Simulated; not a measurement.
# C2H5BOSi: a spread of methods and bases, part 2 of 2

Gaussian basis; the settings change from run to run.

## 7. PBE-QIDH/aug-cc-pVTZ

This run has multiplicity 3.

File in.yaml:

```yaml
crystal:
  periodic: [false, false, false]
  atoms:
    - {symbol: B, position_ang: [-1.792661, 1.206579, 0.399471]}
    - {symbol: O, position_ang: [-0.473738, 1.281651, 0.078807]}
    - {symbol: C, position_ang: [0.290872, 0.174937, -0.073360]}
    - {symbol: C, position_ang: [0.159077, -1.146660, -0.004630]}
    - {symbol: Si, position_ang: [1.855516, -0.638319, -0.425666]}
    - {symbol: H, position_ang: [-2.361157, 2.250307, 0.505990]}
    - {symbol: H, position_ang: [-2.321052, 0.144932, 0.558401]}
    - {symbol: H, position_ang: [-0.617533, -1.870660, 0.201919]}
    - {symbol: H, position_ang: [2.387364, -0.760290, -1.805576]}
    - {symbol: H, position_ang: [2.956413, -0.693676, 0.567744]}
basis:
  gaussian: {orbitals: aug-cc-pVTZ}
magnetization: {spin_polarized: true, initial_magnetization: 2}
hamiltonian: {xc: {name: PBE-QIDH}}
output: {forces: true}
```

Launch:

```
$ dft run in.yaml --threads 2 --pin off --events-out ev --progress --plain --max-ram 4352MiB
```

The log of the run, cut to the lines that bear on the results:

```text
Functional definition: PBE-QIDH
  name "PBE-QIDH"
  cite "Brémond, Sancho-García, Pérez-Jiménez & Adamo, J. Chem. Phys. 141, 031101 (2014) doi:10.1063/1.4890314"
  cite "Perdew, Burke & Ernzerhof, Phys. Rev. Lett. 77, 3865 (1996) doi:10.1103/PhysRevLett.77.3865"
[...]
1998 factors; integrals over basis functions are off by at most 1.0e-3 eV
[...]
mean field -12732.33247939 eV, -467.9045883326 hartree, gradient 7.5e-6 eV, S^2 2.025417; 3 other end points of the search recorded, 0 dependent functions left out
9 core orbitals not correlated: weight in the atoms' cores, before any rotation towards them, 1.000 or more for the frozen orbitals, at most 0.000 for the correlated occupied ones
reference -12732.33250562 eV, -467.9045892966 hartree; 14, 12 occupied and 326, 328 virtual orbitals, 1998 factors
second order -22.73640709 eV of doubles, -0.00000000 eV of singles
[...]
Atom 0 at    -1.792661     1.206579     0.399471 Å, force    -0.665174     0.019972     0.159003 eV/Å
Atom 1 at    -0.473738     1.281651     0.078807 Å, force     1.028118    -1.508904    -0.202757 eV/Å
Atom 2 at     0.290872     0.174937    -0.073360 Å, force     0.923807    10.017566    -0.504482 eV/Å
Atom 3 at     0.159077    -1.146660    -0.004630 Å, force    -2.126906    -8.904425     0.761612 eV/Å
Atom 4 at     1.855516    -0.638319    -0.425666 Å, force     0.902589     0.385958    -0.228121 eV/Å
Atom 5 at    -2.361157     2.250307     0.505990 Å, force     0.091712    -0.116082    -0.018620 eV/Å
Atom 6 at    -2.321052     0.144932     0.558401 Å, force     0.106284     0.064722    -0.027929 eV/Å
Atom 7 at    -0.617533    -1.870660     0.201919 Å, force     0.247266     0.139482    -0.063288 eV/Å
Atom 8 at     2.387364    -0.760290    -1.805576 Å, force    -0.245023    -0.048287     0.098752 eV/Å
Atom 9 at     2.956413    -0.693676     0.567744 Å, force    -0.262673    -0.050001     0.025829 eV/Å
Dipole moment:     0.340010    -0.289129    -0.073332 e Å
```

Wall time 4.2 min (2 threads of Arm Neoverse N1, shared host); peak memory 2.1 GiB.

Largest force 10.073 eV/Å, dipole 2.17 D, ⟨S²⟩ 2.025.

## 8. B2GP-PLYP/def2-mTZVPP

Options: atoms shaken by 0.15 Å, finite nuclei, the search for lower states set to light.

File in.yaml:

```yaml
crystal:
  periodic: [false, false, false]
  atoms:
    - {symbol: B, position_ang: [-1.694189, 1.449172, 0.640240]}
    - {symbol: O, position_ang: [-0.662372, 1.014668, 0.016457]}
    - {symbol: C, position_ang: [0.177303, 0.122818, -0.152774]}
    - {symbol: C, position_ang: [0.277662, -1.280827, 0.104862]}
    - {symbol: Si, position_ang: [2.049564, -0.696747, -0.309991]}
    - {symbol: H, position_ang: [-2.616654, 2.355685, 0.331870]}
    - {symbol: H, position_ang: [-2.187215, 0.002664, 0.469061]}
    - {symbol: H, position_ang: [-0.844709, -1.952820, 0.420527]}
    - {symbol: H, position_ang: [2.347702, -0.729909, -2.007048]}
    - {symbol: H, position_ang: [2.907545, -0.798257, 0.605713]}
basis:
  gaussian: {orbitals: def2-mTZVPP, nuclear_model: gaussian}
hamiltonian: {xc: {name: B2GP-PLYP}}
scf: {lower_state_search: light}
output: {forces: true}
```

Same command.

The log of the run, cut to the lines that bear on the results:

```text
Functional definition: B2GP-PLYP
  name "B2GP-PLYP"
  cite "Karton, Tarnopolsky, Lamère, Schatz & Martin, J. Phys. Chem. A 112, 12868 (2008) doi:10.1021/jp801805p"
  cite "Becke, Phys. Rev. A 38, 3098 (1988) doi:10.1103/PhysRevA.38.3098"
  cite "Lee, Yang & Parr, Phys. Rev. B 37, 785 (1988) doi:10.1103/PhysRevB.37.785"
[...]
1232 factors; integrals over basis functions are off by at most 1.4e-3 eV
[...]
mean field -12731.57978156 eV, -467.8769271978 hartree, gradient 4.5e-6 eV, S^2 0.000000; 0 other end points of the search recorded, 0 dependent functions left out
9 core orbitals not correlated: weight in the atoms' cores, before any rotation towards them, 1.000 or more for the frozen orbitals, at most 0.000 for the correlated occupied ones
reference -12731.57992120 eV, -467.8769323292 hartree; 13, 13 occupied and 111, 111 virtual orbitals, 1232 factors
[...]
Atom 0 at    -1.694189     1.449172     0.640240 Å, force    -6.449249    -4.008271    -1.818920 eV/Å
Atom 1 at    -0.662372     1.014668     0.016457 Å, force     1.606388     6.549704    -1.372838 eV/Å
Atom 2 at     0.177303     0.122818    -0.152774 Å, force     6.318983    -8.591241     0.938578 eV/Å
Atom 3 at     0.277662    -1.280827     0.104862 Å, force    -4.165717     2.274429    -0.055337 eV/Å
Atom 4 at     2.049564    -0.696747    -0.309991 Å, force    -8.108308     1.202168    -7.416452 eV/Å
Atom 5 at    -2.616654     2.355685     0.331870 Å, force     2.584629    -0.816367     1.132321 eV/Å
Atom 6 at    -2.187215     0.002664     0.469061 Å, force    -1.019443     2.384152     2.277829 eV/Å
Atom 7 at    -0.844709    -1.952820     0.420527 Å, force     4.186386     1.607031    -1.041223 eV/Å
Atom 8 at     2.347702    -0.729909    -2.007048 Å, force     0.227171    -0.184648     2.951209 eV/Å
Atom 9 at     2.907545    -0.798257     0.605713 Å, force     4.819161    -0.416958     4.404832 eV/Å
Dipole moment:     0.416836     0.146306     0.144839 e Å
```

It took 18 s on 2 threads of Arm Neoverse N1, shared host; peak memory 0.47 GiB.

Largest force 11.054 eV/Å, dipole 2.23 D.

## 9. wB97M-V/STO-3G

Set apart from the defaults: a grid of angular degree 47.

File in.yaml:

```yaml
crystal:
  periodic: [false, false, false]
  atoms:
    - {symbol: B, position_ang: [-1.792661, 1.206579, 0.399471]}
    - {symbol: O, position_ang: [-0.473738, 1.281651, 0.078807]}
    - {symbol: C, position_ang: [0.290872, 0.174937, -0.073360]}
    - {symbol: C, position_ang: [0.159077, -1.146660, -0.004630]}
    - {symbol: Si, position_ang: [1.855516, -0.638319, -0.425666]}
    - {symbol: H, position_ang: [-2.361157, 2.250307, 0.505990]}
    - {symbol: H, position_ang: [-2.321052, 0.144932, 0.558401]}
    - {symbol: H, position_ang: [-0.617533, -1.870660, 0.201919]}
    - {symbol: H, position_ang: [2.387364, -0.760290, -1.805576]}
    - {symbol: H, position_ang: [2.956413, -0.693676, 0.567744]}
basis:
  gaussian: {orbitals: STO-3G, final_grid: {core_spheres: 20, valence_spheres: 16, degree: 47}}
hamiltonian: {xc: {name: wB97M-V}}
output: {forces: true}
```

The command is unchanged.

The log of the run, cut to the lines that bear on the results:

```text
Functional definition: wB97M-V
  name "wB97M-V"
  cite "Mardirossian & Head-Gordon, J. Chem. Phys. 144, 214110 (2016) doi:10.1063/1.4952647"
  cite "Becke, J. Chem. Phys. 107, 8554 (1997) doi:10.1063/1.475007"
  cite "Vydrov & Van Voorhis, J. Chem. Phys. 133, 244103 (2010) doi:10.1063/1.3521275"
  # Of w^i u^j: cxij and so on, Table III.
[...]
  gx(w, u) = 1 - cx + cx01*u + cx10*w
  gss(w, u) = css00 + css04*u^4 + css10*w + css20*w^2 + css43*w^4*u^3
  gos(w, u) = cos00 + cos10*w + (cos20 + cos21*u)*w^2 + (cos60 + cos61*u)*w^6
[...]
      + integral(e_c_pw_mod_opposite_spin*gos(b97_w_opposite, b97_u_opposite)) + vv10(b, c)
443 factors; integrals over basis functions are off by at most 3.8e-5 eV
175 factors; integrals over basis functions are off by at most 2.2e-6 eV
[...]
Atom 0 at    -1.792661     1.206579     0.399471 Å, force    -0.310706    -0.216121     0.081561 eV/Å
Atom 1 at    -0.473738     1.281651     0.078807 Å, force    -1.462492     2.530285     0.278981 eV/Å
Atom 2 at     0.290872     0.174937    -0.073360 Å, force     1.271236    -1.893532    -0.250510 eV/Å
Atom 3 at     0.159077    -1.146660    -0.004630 Å, force     0.764699    -0.180832    -0.178480 eV/Å
Atom 4 at     1.855516    -0.638319    -0.425666 Å, force     0.775236    -0.231449    -0.179507 eV/Å
Atom 5 at    -2.361157     2.250307     0.505990 Å, force     0.293879    -0.619693    -0.052792 eV/Å
Atom 6 at    -2.321052     0.144932     0.558401 Å, force     0.216844     0.690924    -0.072668 eV/Å
Atom 7 at    -0.617533    -1.870660     0.201919 Å, force    -0.210852    -0.253694     0.057563 eV/Å
Atom 8 at     2.387364    -0.760290    -1.805576 Å, force    -0.476840     0.109477     0.958895 eV/Å
Atom 9 at     2.956413    -0.693676     0.567744 Å, force    -0.861005     0.064635    -0.643043 eV/Å
Dipole moment:     0.313095    -0.217835    -0.069023 e Å
```

Wall time 6 s (2 threads of Arm Neoverse N1, shared host).

Largest force 2.936 eV/Å, dipole 1.86 D.

## 10. HSE06/cc-pVTZ

This run has a grid of angular degree 11, D3(BJ) with three-body dispersion.

Edit in.yaml of step 9 so:

```diff
@@ -14,4 +14,3 @@
 basis:
-  gaussian: {orbitals: STO-3G, final_grid: {core_spheres: 20, valence_spheres: 16, degree: 47}}
-hamiltonian: {xc: {name: wB97M-V}}
-output: {forces: true}
+  gaussian: {orbitals: cc-pVTZ, final_grid: {core_spheres: 5, valence_spheres: 4, degree: 11}}
+hamiltonian: {xc: {name: HSE06}, dispersion: d3bjatm}
```

Same command.

The log of the run, cut to the lines that bear on the results:

```text
Functional definition: HSE06
  name "HSE06"
  cite "Heyd, Scuseria & Ernzerhof, J. Chem. Phys. 118, 8207 (2003) doi:10.1063/1.1564060"
  cite "Krukau, Vydrov, Izmaylov & Scuseria, J. Chem. Phys. 125, 224106 (2006) doi:10.1063/1.2404663"
  cite "Heyd & Scuseria, J. Chem. Phys. 120, 7274 (2004) doi:10.1063/1.1668634"
  cite "Ernzerhof & Perdew, J. Chem. Phys. 109, 3313 (1998) doi:10.1063/1.476928"
  cite "Perdew, Burke & Ernzerhof, Phys. Rev. Lett. 77, 3865 (1996) doi:10.1103/PhysRevLett.77.3865"
  parent pbe
[...]
  # The whole range is PBE's own exchange, as in plane waves. The composition of these papers is wPBEh.
[...]
1309 factors; their error is unknown
108 factors; integrals over basis functions are off by at most 5.6e-7 eV
[...]
mean field -12747.09556146 eV, -468.4471215920 hartree, gradient 3.0e-5 eV, S^2 0.000000; 0 other end points of the search recorded, 0 dependent functions left out
reference -12747.09560609 eV, -468.4471232320 hartree; 22, 22 occupied and 202, 202 virtual orbitals, 1309 factors
Total energy: -12747.23491357 eV, -468.4522426875 hartree
```

Wall time 7 s (2 threads of Arm Neoverse N1, shared host); peak memory 0.58 GiB.

## 11. All runs side by side

```csv
level,charge,multiplicity,geometry,functions,energy (eV),time
r2SCAN0/pcseg-2,0,3,"shaken, point charge",224,-12748.535,49 s
rPW86-PBE/6-31G,1,2,relaxed,59,-12760.444,24 s
RPA/cc-pVTZ,0,1,relaxed,224,-12743.908,19 s
B97/aug-cc-pVTZ,0,1,"relaxed, point charge",349,-12754.360,72 s
PBE-QIDH/aug-pcseg-2,0,1,relaxed,349,-12744.431,2 min
PBE-QIDH/aug-cc-pVTZ,0,3,relaxed,349,-12739.911,4.2 min
B2GP-PLYP/def2-mTZVPP,0,1,shaken,133,-12739.445,18 s
wB97M-V/STO-3G,0,1,relaxed,34,-12601.147,6 s
HSE06/cc-pVTZ,0,1,relaxed,224,-12747.235,7 s
```

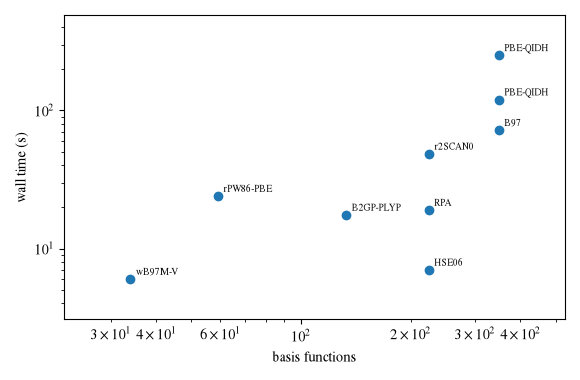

Wall time against the number of basis functions (shared host).

## 12. Outcome

The summary covers parts 1 to 2.

```
                                         quantity                          value
                                             runs                              9
                                         quickest            wB97M-V/STO-3G, 6 s
                                          slowest  PBE-QIDH/aug-cc-pVTZ, 4.2 min
spread of total energies, same state and geometry                       146.1 eV
                  dipole, same state and geometry                 0.95 to 1.86 D
```

PBE-QIDH/aug-cc-pVTZ took 42 times as long as wB97M-V/STO-3G. The jobs differ in tasks and options as well as level. Total energies at one charge and spin differ by 146 eV between levels, so only differences within one level mean anything. At the PBE0-D4/def2-TZVP geometry and in the same state, runs without warnings or point charges leave forces up to 2.94 eV/Å (wB97M-V/STO-3G), against 11.1 eV/Å where the atoms were moved.
